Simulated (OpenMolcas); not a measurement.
## Multiconfigurational calculation, with input and output: V⁴⁺

System: V⁴⁺, among 6 point charges of −0.5 e at 1.78 Å, trigonal prism (D3h), axial distortion 1.13, whose field is part of the energies.
Method: state-averaged CASSCF, active space 1 electron in the shell 3d, basis ANO-RCC-VDZP, DKH2 scalar Hamiltonian, spin-orbit coupling by RASSI with atomic mean-field integrals (OpenMolcas).

**Input file**
```
&GATEWAY
Coord
1

V 0.0 0.0 0.0
Basis=ANO-RCC-VDZP
Group=NoSym
NoMove
AngMom=0.0 0.0 0.0
AMFI
XField
6 Angstrom 0
1.466645 0.000000 1.008638 -0.500000
-0.733323 1.270152 1.008638 -0.500000
-0.733323 -1.270152 1.008638 -0.500000
1.466645 0.000000 -1.008638 -0.500000
-0.733323 1.270152 -1.008638 -0.500000
-0.733323 -1.270152 -1.008638 -0.500000
&SEWARD
&RASSCF
FileOrb=start.orb
Symmetry=1
Spin=2
nActEl=1 0 0
Inactive=9
Ras2=5
CIRoot=5 5 1
SDav=5
CIMx=300
Iter=120 100
PrWF=0.3
OrbListing=Nothing
MaxOrb=0
>>> COPY $Project.JobIph JOB001
&RASSI
NrOfJobIphs=1 5
1 2 3 4 5
IphNames
JOB001
EJob
SpinOrbit
DIPRint=1.0
SOCoupling=1000.0
Subsets=2
Property=9
'ANGMOM' 1 'ANGMOM' 2 'ANGMOM' 3 'MLTPL  1' 1 'MLTPL  1' 2 'MLTPL  1' 3
'AMFI' 1 'AMFI' 2 'AMFI' 3
SOProperty=3
'ANGMOM' 1 'ANGMOM' 2 'ANGMOM' 3
```

The file start.orb holds starting orbitals from an earlier step. A driver script formed the levels outside the program, from RASSI's spin-orbit matrix and the active-space energies, averaged over the components of each term or state.

Launched with:
```bash
OMP_NUM_THREADS=1 MOLCAS_MEM=1689 MOLCAS_PROJECT=a pymolcas a.inp > a.log  # once for each step of the input, in one work folder
```

**Log (extracts)**
```
--- SEWARD ---
Basis set label: V.ANO-RCC...5S4P2D1F.

      Electronic valence basis set:
      ------------------
      Associated Effective Charge  23.000000 au
      Associated Actual Charge     23.000000 au
      Nuclear Model: Point charge

      Shell  nPrim  nBasis  Cartesian Spherical Contaminant
         s      21       5        X
         p      15       4        X
         d      10       2                 X
         f       6       1                 X
                  Relativistic Douglas-Kroll-Hess integrals:
                    - DKH order of Hamiltonian: 2
                    - DKH order of Properties : 0
                  Atomic mean-field integrals
--- RASSCF ---
Wave function specifications:
      -----------------------------

      Number of closed shell electrons          18
      Number of electrons in active shells       1
      Max number of holes in RAS1 space          0
      Max nr of electrons in RAS3 space          0
      Number of inactive orbitals                9
      Number of active orbitals                  5
      Number of secondary orbitals              20
      Spin quantum number                      0.5
      State symmetry                             1
Orbital specifications:
      -----------------------

      Symmetry species                           1
                                                 a
      Frozen orbitals                            0
      Inactive orbitals                          9
      Active orbitals                            5
      RAS1 orbitals                              0
      RAS2 orbitals                              5
      RAS3 orbitals                              0
      Secondary orbitals                        20
      Deleted orbitals                           0
      Number of basis functions                 34
      Number of CSFs                             5
      Number of root(s) required                 5
      Iter CI   SX   CI       RASSCF       Energy    max ROT     max BLB   max BLB  Level Ln srch  Step   QN
          iter iter root      energy       change     param      element    value   shift minimum  type update
 Nr of preliminary CI iterations:   1
        1   1    7    0  -947.97899318    0.00E+00   3.38E-01*   7  20 1 -5.28E-01*  0.00   0.00    SX    NO
        2   1    6    0  -948.24909256   -2.70E-01* -5.38E-02    9  22 1  8.34E-02*  0.05   0.00    SX    NO
        3   1    6    0  -948.25306233   -3.97E-03* -2.39E-02    7  20 1 -1.19E-02*  0.02   0.00    SX    NO
        4   1    5    0  -948.25341767   -3.55E-04* -9.24E-03    9  22 1  4.83E-03*  0.03   0.00    SX    NO
        5   1    5    0  -948.25346690   -4.92E-05*  2.52E-03    7  20 1 -1.73E-03*  0.02   0.72    QN   YES
        6   1    4    0  -948.25347555   -8.65E-06*  4.30E-04    8  10 1 -6.94E-05   0.03   1.00    QN   YES
        7   1    4    0  -948.25347558   -2.60E-08* -1.62E-04   10  18 1  3.47E-05   0.03   0.63    QN   YES
        8   1    3    0  -948.25347559   -1.42E-08*  7.00E-06    8  10 1 -1.41E-05   0.03   1.02    QN   YES
        9   1    3    0  -948.25347559   -1.39E-10   6.59E-06    8  10 1 -4.50E-06   0.03   1.29    QN   YES
      Convergence after  9 iterations
       10   1    3    0  -948.25347559   -1.71E-11   6.59E-06    8  10 1  7.95E-07   0.03   1.29    QN   YES
      Natural orbitals and occupation numbers for root  1
      sym 1:  -0.000000   0.000000   1.000000   0.000000  -0.000000
      Natural orbitals and occupation numbers for root  2
      sym 1:   1.000000  -0.000000   0.000000   0.000000   0.000000
      Natural orbitals and occupation numbers for root  3
      sym 1:   1.000000   0.000000   0.000000   0.000000   0.000000
::    RASSCF root number  1 Total energy:   -948.25726040
::    RASSCF root number  2 Total energy:   -948.25349767
::    RASSCF root number  3 Total energy:   -948.25349767
::    RASSCF root number  4 Total energy:   -948.25156112
::    RASSCF root number  5 Total energy:   -948.25156110
--- RASSI ---
SPIN-FREE ENERGIES:
  (Shifted by EMIN (a.u.) =       -948.2572603954)

 SF State       Relative EMIN(au)   Rel lowest level(eV)    D:o, cm**(-1)      L_eff

     1             0.0000000000        0.0000000000              0.0000         2.0
     2             0.0037627254        0.1023889750            825.8228         2.0
     3             0.0037627274        0.1023890295            825.8232         2.0
     4             0.0056992749        0.1550851718           1250.8463         2.0
     5             0.0056992914        0.1550856203           1250.8499         2.0
     Dipole printing threshold changed to   1.00000000E+00

++ Dipole transition strengths (spin-free states):
   -----------------------------------------------
     for osc. strength at least  1.00000000E+00

  ( Max oscillator strength is only    1.2675837989364792E-008 )
--
Eigenvalues of complex Hamiltonian:
   -----------------------------------
  (Shifted by EMIN (a.u.) =       -948.2572603954)

 SO State       Relative EMIN(au)   Rel lowest level(eV)    D:o, cm**(-1)     J-value

     1            -0.0003183268        0.0000000000              0.0000         1.9
     2            -0.0003183268        0.0000000000              0.0000         1.9
     3             0.0023828709        0.0735033337            592.8444         0.9
     4             0.0023828709        0.0735033337            592.8444         0.9
     5             0.0048400715        0.1403671685           1132.1376         1.2
     6             0.0048400715        0.1403671685           1132.1376         1.2
     7             0.0054765658        0.1576870596           1271.8319         2.1
     8             0.0054765658        0.1576870596           1271.8319         2.1
     9             0.0065428379        0.1867018012           1505.8516         2.1
    10             0.0065428379        0.1867018012           1505.8516         2.1
Weights of the five most important spin-orbit-free states for each spin-orbit state.

 SO State  Total energy (au)           Spin-free states, spin, and weights
 -------------------------------------------------------------------------------------------------------
    1        -0.000318       1 0.5  0.9451    4 0.5  0.0275    5 0.5  0.0275    3 0.5  0.0000    2 0.5  0.0000
    2        -0.000318       1 0.5  0.9451    4 0.5  0.0275    5 0.5  0.0275    3 0.5  0.0000    2 0.5  0.0000
    3         0.002383       2 0.5  0.4636    3 0.5  0.4636    4 0.5  0.0364    5 0.5  0.0364    1 0.5  0.0000
    4         0.002383       2 0.5  0.4636    3 0.5  0.4636    4 0.5  0.0364    5 0.5  0.0364    1 0.5  0.0000
    5         0.004840       3 0.5  0.5000    2 0.5  0.5000    4 0.5  0.0000    5 0.5  0.0000    1 0.5  0.0000
    6         0.004840       3 0.5  0.5000    2 0.5  0.5000    4 0.5  0.0000    5 0.5  0.0000    1 0.5  0.0000
    7         0.005477       4 0.5  0.4725    5 0.5  0.4725    1 0.5  0.0549    3 0.5  0.0000    2 0.5  0.0000
    8         0.005477       4 0.5  0.4725    5 0.5  0.4725    1 0.5  0.0549    3 0.5  0.0000    2 0.5  0.0000
    9         0.006543       5 0.5  0.4636    4 0.5  0.4636    3 0.5  0.0364    2 0.5  0.0364    1 0.5  0.0000
   10         0.006543       5 0.5  0.4636    4 0.5  0.4636    3 0.5  0.0364    2 0.5  0.0364    1 0.5  0.0000
 -------------------------------------------------------------------------------------------------------
```

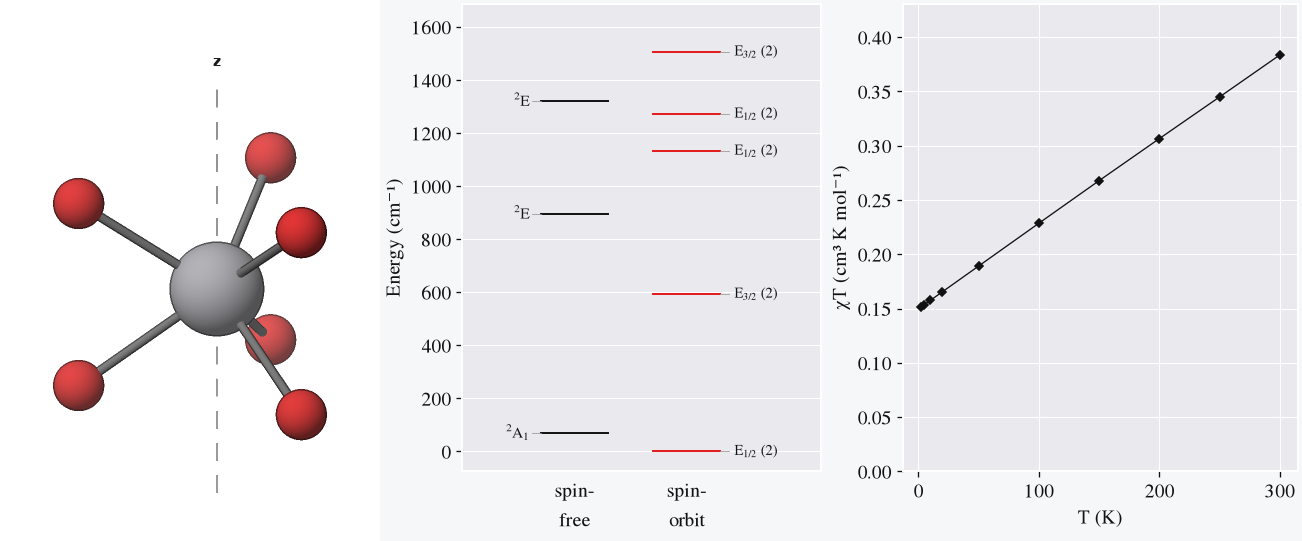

Figure 1. V⁴⁺ (3d) among 6 point charges of −0.5 e at 1.78 Å, arranged as: trigonal prism (D3h), axial distortion 1.13, with its levels and susceptibility. Labels give the representation in O, Td, D4 or D3 as the site allows (double group for half-integer spin) where it could be assigned and, in brackets, the degeneracy; spin-free states, where drawn, share the zero of the spin-orbit levels. Powder susceptibility by Van Vleck's formula. The ground level is E₁/₂, a Kramers doublet, 100 % from states of spin multiplicity 2. Its principal g values are 0.78, 0.78 and 1.89, easy-axis. The next level lies at 593 cm⁻¹ (E₃/₂). The lowest spin-free state is ²A₁, from the free-ion D term; of the same spin there follow at 826 cm⁻¹ (²E) and 1,250 cm⁻¹ (²E) above it. χT is 0.151 cm³ K mol⁻¹ at 2 K and 0.384 at 300 K, an effective moment of 1.75 μB.

**Results in brief**

- outcome: converged
- energy of the lowest spin-free term: −948.25726 hartree
- energy of the lowest spin-orbit level: −948.25758 hartree
- largest spread among components of a term: 0.0 cm⁻¹
- hardware: 1 thread of Arm Neoverse V1, 24 GiB of memory available, shared host
- wall time: 1.6 s

**Notes**

Limits: point charges lack covalency, field too small at true ligand charges.
